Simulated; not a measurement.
## Geometry relaxation, with input and output: In2O3 (part 1 of 3)

System: In2O3 (P1, 40 atoms in the cell).
Method: DFT PBEsol, scalar-relativistic, plane waves, PAW, no spin polarisation.

The structure derives from a Materials Project entry. It belongs to a series of runs on one base structure; here: the perfect supercell shaken and relaxed. Figures and captions count atoms from 1; the log counts them from 0 in places.

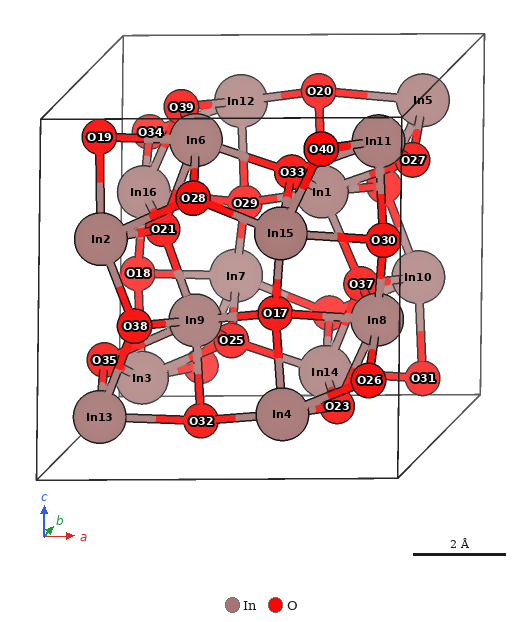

Fig. 1: The structure as given in the input (ball-and-stick view of the cell of the calculation, seen slightly off an axis; atoms are numbered from 1 in the order of the input).

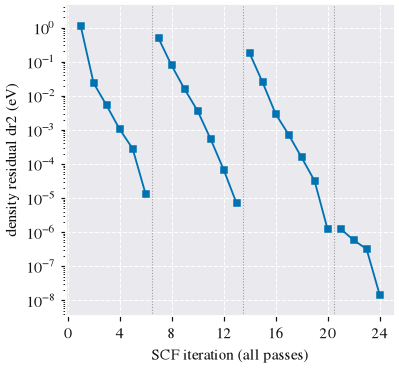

Fig. 2: Convergence of the self-consistent field: density residual dr2 against the SCF iteration. The dotted lines part the SCF passes of the relaxation: geometry steps, rejected trials and re-solves on a re-selected basis. The passes take 6, 7, 7 and 4 iterations.

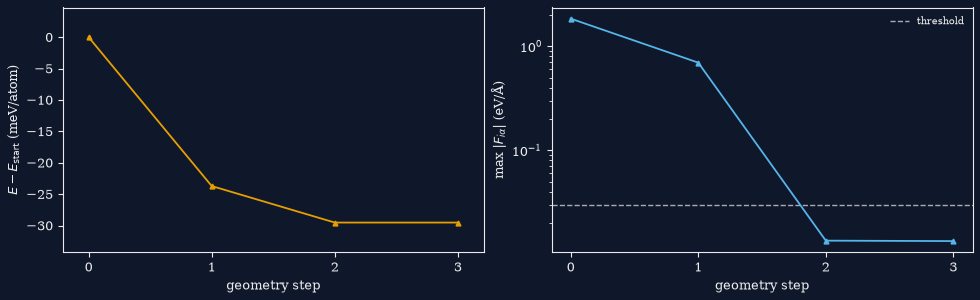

Fig. 3: Progress of the relaxation, step by step (the first geometry is step 0 here and step 1 in the log).

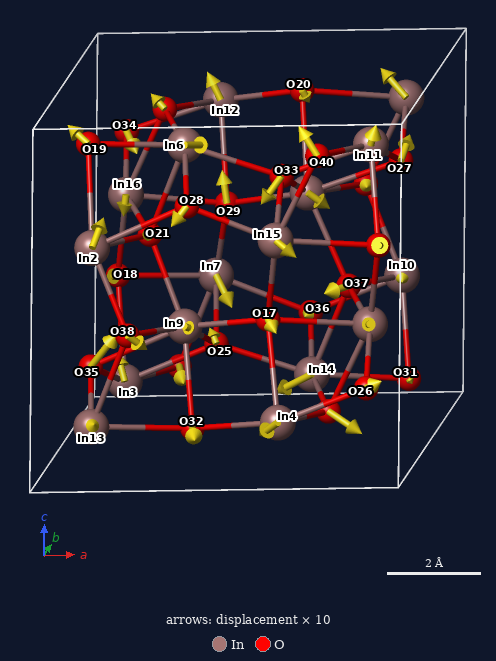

Fig. 4: The starting structure with the displacements as yellow arrows, magnified 10 times (ball-and-stick view of the cell of the calculation, seen slightly off an axis). Over 3 geometry steps the energy falls by 29.5 meV per atom. The largest force component goes from 1.8 to 0.013 eV/Å. The largest moves, 0.11 Å, are those of In14 and O35. By element the largest moves are O 0.11 Å, In 0.11 Å. The cell doesn't change. Among the contacts that change: In14–O23 2.013 → 2.131 Å, In4–O32 2.246 → 2.131 Å, In11–O23 2.240 → 2.132 Å, In4–O26 2.149 → 2.257 Å. Among the angles that change: In4–O23–In14 138.0° → 131.4°, O21–In6–O32 165.7° → 159.6°, O23–In4–O32 84.1° → 90.1°. The space group (tolerance 0.01 Å) goes from P1 (No. 1) to R-3c (No. 167). (Atoms are counted from 1 in the order of the input.)

These pictures come from the run below.

The input:
```yaml
crystal:
  lattice:
    - [-5.5124373951, -3.182607214, 4.8456980297]
    - [5.5124373951, -3.182607214, 4.8456980297]
    - [0.0, 6.3652144279, 4.8456980297]
  atoms:
    - { symbol: In, position: [0.635970917, 0.640358147, 0.6477372835] }
    - { symbol: In, position: [0.1399177021, 0.1358024821, 0.6359311662] }
    - { symbol: In, position: [0.1445192883, 0.6393118515, 0.135082461] }
    - { symbol: In, position: [0.64787971, 0.1361952222, 0.1477066583] }
    - { symbol: In, position: [0.8646303682, 0.8538220591, 0.8500105811] }
    - { symbol: In, position: [0.3520033117, 0.3472630088, 0.8601790076] }
    - { symbol: In, position: [0.3511344153, 0.8632760579, 0.3649848968] }
    - { symbol: In, position: [0.8581253289, 0.3533276343, 0.3585276855] }
    - { symbol: In, position: [0.354598986, 0.3538589961, 0.3592037574] }
    - { symbol: In, position: [0.8561095918, 0.8604116072, 0.3584935183] }
    - { symbol: In, position: [0.8548650729, 0.3594546772, 0.8513272653] }
    - { symbol: In, position: [0.3606381892, 0.8562943024, 0.8500540873] }
    - { symbol: In, position: [0.1401116389, 0.1460641369, 0.140904826] }
    - { symbol: In, position: [0.6525017011, 0.6373689098, 0.1488412155] }
    - { symbol: In, position: [0.6361196937, 0.1434730395, 0.6472717606] }
    - { symbol: In, position: [0.1427350969, 0.6421738617, 0.6486417958] }
    - { symbol: O, position: [0.5984189104, 0.2536598588, 0.4010707038] }
    - { symbol: O, position: [0.1051786847, 0.746111196, 0.3994768265] }
    - { symbol: O, position: [0.1075552415, 0.2467577048, 0.8933794085] }
    - { symbol: O, position: [0.5995913385, 0.7486579432, 0.9017783055] }
    - { symbol: O, position: [0.2504346313, 0.400668968, 0.6015334915] }
    - { symbol: O, position: [0.7485153455, 0.9019006589, 0.6021908596] }
    - { symbol: O, position: [0.7391505331, 0.4017179533, 0.107479064] }
    - { symbol: O, position: [0.2460491879, 0.908851947, 0.1041263345] }
    - { symbol: O, position: [0.3994400845, 0.5995999066, 0.2459674488] }
    - { symbol: O, position: [0.8924651066, 0.103809755, 0.2475664567] }
    - { symbol: O, position: [0.8962750363, 0.5946447047, 0.7447270625] }
    - { symbol: O, position: [0.4013581036, 0.1044058011, 0.7552583951] }
    - { symbol: O, position: [0.3989550133, 0.7486304623, 0.5931060619] }
    - { symbol: O, position: [0.8978364046, 0.2425634054, 0.6040160281] }
    - { symbol: O, position: [0.8962441821, 0.7501436399, 0.1034090766] }
    - { symbol: O, position: [0.3947871697, 0.2601103574, 0.1028998252] }
    - { symbol: O, position: [0.6068658538, 0.3985064744, 0.7578063141] }
    - { symbol: O, position: [0.0974704362, 0.9047012379, 0.7546508721] }
    - { symbol: O, position: [0.093263242, 0.4020259709, 0.2395778584] }
    - { symbol: O, position: [0.6023090116, 0.9012032653, 0.2504955958] }
    - { symbol: O, position: [0.7545140764, 0.6098017116, 0.398076305] }
    - { symbol: O, position: [0.2444750919, 0.0979004207, 0.4030890311] }
    - { symbol: O, position: [0.2536055057, 0.5996510937, 0.8942070141] }
    - { symbol: O, position: [0.7548813918, 0.1011373153, 0.8899396832] }
basis:
  ecutwfc: 420
  xc_grid: 2
kpoints:
  mp_grid: { grid: [2, 2, 2], shift: [0.5, 0.5, 0.5] }
hamiltonian:
  xc: pbesol
scf:
  occupations: { method: gaussian, width: 0.02 }
output:
  forces: true
  stress: false
  eigenvalues: true
relax:
  adjacent_minimum: "off"
  f_tol: 0.03
  max_steps: 25
```

Run as:
```bash
dft run input.yaml --threads 8 --pin off --max-ram 16384MiB --backend cpu --events-out ev --progress --plain --runs-dir out
```

Output:
```
Engine: dft, aarch64-unknown-linux-gnu
Pseudopotentials: kind: paw
Pseudopotential: In, paw, valence charge 13, recommended cutoff 420 eV (normal), In.paw
Pseudopotential: O, paw, valence charge 6, recommended cutoff 420 eV (normal), O.paw
Functional definition: PBEsol
  exchange = pbesol_x
  correlation = pbesol_c
Crystal: 40 atoms, lattice volume = 510.075 Å³
Basis set: ecut = 420 eV, 10049 PW (Γ), exchange–correlation on 108×108×108 points (8 copies of the dense FFT grid, shifted against one another)
Bands: 216, of which v1, the nominal top of the filled ones, is band 176 counted from 1 (175 counted from 0)
Symmetry: 1 space group operations
Space group: P1 (ITA 1), of the structure as read, at distance tolerance 8.0e-5 Å
k-points: 4 of 8 (time reversal used)
Non-local potential: In, projectors of the file, l = 0: 2, l = 1: 2, l = 2: 2, l = 3: 2
Non-local potential: O, projectors of the file, l = 0: 2, l = 1: 2, l = 2: 1
PAW form: soft (Blöchl's): semilocal exchange-correlation on the pseudo side does not see the compensation charge
PAW frozen core: In, regenerated for the run's functional, and the local potential with it (the file was generated under x = pbe(κ = 0.804, μ = 0.2195149727645171), c = pbe(β = 0.06672455060314922))
PAW frozen core: O, regenerated for the run's functional, and the local potential with it (the file was generated under x = pbe(κ = 0.804, μ = 0.2195149727645171), c = pbe(β = 0.06672455060314922))
PAW one-centre angular grid: In, 590 points (default); XC on 64 Gauss nodes
PAW one-centre angular grid: O, 110 points (default); XC on 64 Gauss nodes
Initial density: superposition of atomic densities (neutral atoms: chi_scale 0, normalization atom), corrected by the library's trained network
Initial wavefunctions: pseudopotential atomic-orbital guess
Functional: x = pbesol(κ = 0.804, μ = 0.12345679012345678), c = pbesol(β = 0.046)
SCF iter   1: F=—  HF=-101869.475244 eV  |F-HF|=—  |Δ(HF+E_count)|=         —  Δρ=1.66e-2  dr2=1.15e0  ethr=1.77e-3  ⟨swp⟩=6.0  Hψ=3534  notcnv=0  defer=23
preconditioner: auto → Resta (q_TF=auto, 2.565 Å⁻¹)  ε∞=4.7  [insulator: Δε(μ)=2.335 eV  Ē_g=16.092 eV  σ=0.020 eV  W_gap=1.00  n_scr=152 (ndim 8)  ℏωp=30.8 eV  f_vac=0.021  D(μ)=0.00/eV (n_scr^D=0)  ε∞_Penn≈4.7]
SCF iter   2: F=—  HF=-101869.164286 eV  |F-HF|=—  |Δ(HF+E_count)|=   3.11e-1  Δρ=3.08e-3  dr2=2.36e-2  ethr=3.28e-4  ⟨swp⟩=2.0  Hψ=1250  notcnv=0  defer=144
SCF iter   3: F=—  HF=-101869.158852 eV  |F-HF|=—  |Δ(HF+E_count)|=   5.43e-3  Δρ=1.23e-3  dr2=5.22e-3  ethr=6.71e-6  ⟨swp⟩=2.8  Hψ=1338  notcnv=0  defer=144
SCF iter   4: F=—  HF=-101869.159540 eV  |F-HF|=—  |Δ(HF+E_count)|=   6.88e-4  Δρ=4.98e-4  dr2=1.05e-3  ethr=1.48e-6  ⟨swp⟩=3.0  Hψ=1376  notcnv=0  defer=144
SCF iter   5: F=—  HF=-101869.159545 eV  |F-HF|=—  |Δ(HF+E_count)|=   4.69e-6  Δρ=2.44e-4  dr2=2.83e-4  ethr=3.00e-7  ⟨swp⟩=2.0  Hψ=1424  notcnv=0  defer=144
SCF iter   6: F=-101869.159539 eV  HF=-101869.159529 eV  |F-HF|=9.52e-6  |Δ(HF+E_count)|=   1.53e-5  Δρ=4.73e-5  dr2=1.32e-5  ethr=6.39e-9  ⟨swp⟩=8.5  Hψ=4567  notcnv=0
SCF 1 converged in 6 iterations: F = -101869.159539 eV  dr2 = 1.32e-5
  greatest PAW one-centre occupation: 0.991 electrons in one spin orbital (limit 2), on the In atom at site 5 (counted from 0), in its partial waves of l = 2
relax step   1: F+E_penalty+E_count = -101869.15953893 eV  Δ(F+E_penalty+E_count) = +0.000e0 eV  max|allowed force component| = 1.849e0 eV/Å  Δτ_max = 0.0000 Å  (6 SCF iters, dr2 threshold 2.25e-5 eV, accepted)
Initial density: handed on by an earlier stage of this run
Initial wavefunctions: those handed on with the density
iter 1 solved again at ethr=1.38e-4 eV; its pass at ethr=3.10e-3 eV (dr2=4.85e-1 eV) is discarded
SCF iter   1: F=—  HF=-101870.291235 eV  |F-HF|=—  |Δ(HF+E_count)|=         —  Δρ=1.32e-2  dr2=4.83e-1  ethr=1.38e-4  ⟨swp⟩=1.0  Hψ=3030  notcnv=0  defer=144
preconditioner: auto → Resta (q_TF=auto, 2.565 Å⁻¹)  ε∞=4.7  [insulator: Δε(μ)=2.512 eV  Ē_g=16.134 eV  σ=0.020 eV  W_gap=1.00  n_scr=152 (ndim 8)  ℏωp=30.8 eV  f_vac=0.017  D(μ)=0.00/eV (n_scr^D=0)  ε∞_Penn≈4.7]
SCF iter   2: F=—  HF=-101870.129768 eV  |F-HF|=—  |Δ(HF+E_count)|=   1.61e-1  Δρ=5.49e-3  dr2=7.77e-2  ethr=1.37e-4  ⟨swp⟩=2.0  Hψ=1344  notcnv=0  defer=144
SCF iter   3: F=—  HF=-101870.110627 eV  |F-HF|=—  |Δ(HF+E_count)|=   1.91e-2  Δρ=2.00e-3  dr2=1.56e-2  ethr=2.21e-5  ⟨swp⟩=2.0  Hψ=1344  notcnv=0  defer=144
SCF iter   4: F=—  HF=-101870.108390 eV  |F-HF|=—  |Δ(HF+E_count)|=   2.24e-3  Δρ=6.63e-4  dr2=3.63e-3  ethr=4.44e-6  ⟨swp⟩=2.0  Hψ=1368  notcnv=0  defer=144
SCF iter   5: F=—  HF=-101870.107974 eV  |F-HF|=—  |Δ(HF+E_count)|=   4.16e-4  Δρ=2.66e-4  dr2=5.40e-4  ethr=1.03e-6  ⟨swp⟩=2.0  Hψ=969  notcnv=0  defer=144
SCF iter   6: F=—  HF=-101870.107899 eV  |F-HF|=—  |Δ(HF+E_count)|=   7.46e-5  Δρ=1.12e-4  dr2=6.89e-5  ethr=2.84e-8  ⟨swp⟩=10.0  Hψ=4679  notcnv=0
SCF iter   7: F=-101870.107898 eV  HF=-101870.107898 eV  |F-HF|=1.22e-7  |Δ(HF+E_count)|=   1.34e-6  Δρ=3.64e-5  dr2=6.98e-6  ethr=1.96e-8  ⟨swp⟩=5.0  Hψ=2830  notcnv=0
SCF 2 converged in 7 iterations: F = -101870.107898 eV  dr2 = 6.98e-6
  greatest PAW one-centre occupation: 0.990 electrons in one spin orbital (limit 2), on the In atom at site 10 (counted from 0), in its partial waves of l = 2
relax step   2: F+E_penalty+E_count = -101870.10789801 eV  Δ(F+E_penalty+E_count) = -9.484e-1 eV  max|allowed force component| = 6.975e-1 eV/Å  Δτ_max = 0.0969 Å  (7 SCF iters, dr2 threshold 1.00e-4 eV, accepted)
SCF iter   1: F=—  HF=-101870.407593 eV  |F-HF|=—  |Δ(HF+E_count)|=         —  Δρ=7.72e-3  dr2=1.78e-1  ethr=3.97e-4  ⟨swp⟩=4.0  Hψ=1937  notcnv=0  defer=144
preconditioner: auto → Resta (q_TF=auto, 2.565 Å⁻¹)  ε∞=4.6  [insulator: Δε(μ)=2.536 eV  Ē_g=16.147 eV  σ=0.020 eV  W_gap=1.00  n_scr=152 (ndim 8)  ℏωp=30.8 eV  f_vac=0.018  D(μ)=0.00/eV (n_scr^D=0)  ε∞_Penn≈4.6]
SCF iter   2: F=—  HF=-101870.345046 eV  |F-HF|=—  |Δ(HF+E_count)|=   6.25e-2  Δρ=3.10e-3  dr2=2.48e-2  ethr=5.07e-5  ⟨swp⟩=2.0  Hψ=1620  notcnv=0  defer=144
SCF iter   3: F=—  HF=-101870.340689 eV  |F-HF|=—  |Δ(HF+E_count)|=   4.36e-3  Δρ=8.58e-4  dr2=2.97e-3  ethr=7.04e-6  ⟨swp⟩=2.0  Hψ=1344  notcnv=0  defer=144
SCF iter   4: F=—  HF=-101870.340564 eV  |F-HF|=—  |Δ(HF+E_count)|=   1.25e-4  Δρ=3.96e-4  dr2=7.28e-4  ethr=8.44e-7  ⟨swp⟩=2.0  Hψ=1413  notcnv=0  defer=144
SCF iter   5: F=—  HF=-101870.340551 eV  |F-HF|=—  |Δ(HF+E_count)|=   1.29e-5  Δρ=1.75e-4  dr2=1.56e-4  ethr=2.07e-7  ⟨swp⟩=2.0  Hψ=894  notcnv=0  defer=144
SCF iter   6: F=—  HF=-101870.340546 eV  |F-HF|=—  |Δ(HF+E_count)|=   5.04e-6  Δρ=8.10e-5  dr2=3.19e-5  ethr=4.44e-8  ⟨swp⟩=2.0  Hψ=1099  notcnv=0  defer=144
SCF iter   7: F=-101870.340543 eV  HF=-101870.340542 eV  |F-HF|=4.86e-7  |Δ(HF+E_count)|=   4.35e-6  Δρ=1.37e-5  dr2=1.21e-6  ethr=8.64e-9  ⟨swp⟩=10.0  Hψ=3617  notcnv=0
SCF 3 converged in 7 iterations: F = -101870.340543 eV  dr2 = 1.21e-6
relax step   3: F+E_penalty+E_count = -101870.34054252 eV  Δ(F+E_penalty+E_count) = -2.326e-1 eV  max|allowed force component| = 1.351e-2 eV/Å  Δτ_max = 0.0598 Å  (7 SCF iters, dr2 threshold 3.04e-5 eV, accepted)
iter 1 solved again at ethr=3.54e-10 eV; its pass at ethr=3.10e-3 eV (dr2=1.25e-6 eV) is discarded
SCF iter   1: F=—  HF=-101870.339256 eV  |F-HF|=—  |Δ(HF+E_count)|=         —  Δρ=1.39e-5  dr2=1.25e-6  ethr=3.54e-10  ⟨swp⟩=1.0  Hψ=2024  notcnv=0
preconditioner: auto → Resta (q_TF=auto, 2.565 Å⁻¹)  ε∞=4.7  [insulator: Δε(μ)=2.535 eV  Ē_g=16.136 eV  σ=0.020 eV  W_gap=1.00  n_scr=152 (ndim 8)  ℏωp=30.8 eV  f_vac=0.018  D(μ)=0.00/eV (n_scr^D=0)  ε∞_Penn≈4.7]
SCF iter   2: F=—  HF=-101870.340542 eV  |F-HF|=—  |Δ(HF+E_count)|=   1.29e-3  Δρ=8.97e-6  dr2=5.87e-7  ethr=3.54e-10  ⟨swp⟩=2.0  Hψ=1421  notcnv=0
SCF iter   3: F=—  HF=-101870.340543 eV  |F-HF|=—  |Δ(HF+E_count)|=   3.43e-7  Δρ=8.17e-6  dr2=3.19e-7  ethr=1.67e-10  ⟨swp⟩=2.0  Hψ=1377  notcnv=0
SCF iter   4: F=-101870.340543 eV  HF=-101870.340543 eV  |F-HF|=2.39e-9  |Δ(HF+E_count)|=   2.14e-8  Δρ=1.58e-6  dr2=1.48e-8  ethr=2.84e-11  ⟨swp⟩=3.0  Hψ=3152  notcnv=0
SCF 4 converged in 4 iterations: F = -101870.340543 eV  dr2 = 1.48e-8
relax step   4: F+E_penalty+E_count = -101870.34054272 eV  Δ(F+E_penalty+E_count) = -1.996e-7 eV  max|allowed force component| = 1.338e-2 eV/Å  Δτ_max = 0.0000 Å  (4 SCF iters, accepted)
SCF converged after 4 iterations
Free energy (F): -101870.340543 eV
Harris-Foulkes:  -101870.340543 eV  (|F-HF|=2.39e-9)
Internal energy: -101870.340543 eV  (E = F + TS)
E sigma→0 (E₀):  -101870.340543 eV
Fermi energy:    9.938310 eV
--- Per-component energies (eV) ---
  E_band       = 64.361985
  E_kinetic    = 8116.754630
  E_local      = -23579.357816  (includes V_loc(G=0)·N_el)
  E_nonlocal   = 7121.205609
  E_hartree    = 9030.623568
  E_xc         = -5137.495754
  E_vxc        = -3813.835921  (∫ρ·V_xc dr)
  E_paw        = -69094.301630  (= ΣΔE_a)
  E_vpaw       = -5841.715138  (= ΣTr[D̂ρ^β])
  E_aug_tail   = 0.057271  (compensation charges beyond the density's cutoff)
  E_ewald      = -28332.447770
  E_core_change = 4.621350  (= ΣΔE_core)
  E_smearing   = -0.000000  (= −TS)
  E_closure    = 0.000000  (closes the sum)
  Σ components = -101870.340543   (vs F -101870.340543, Δ=0.00e0)
```

Timing: the PBEsol relaxation behind this (40 atoms in its input) took 47 s on 8 threads of Arm Neoverse V2, with a peak memory of 2.3 GiB. The host was shared, so the time is rough. The program was a development build.
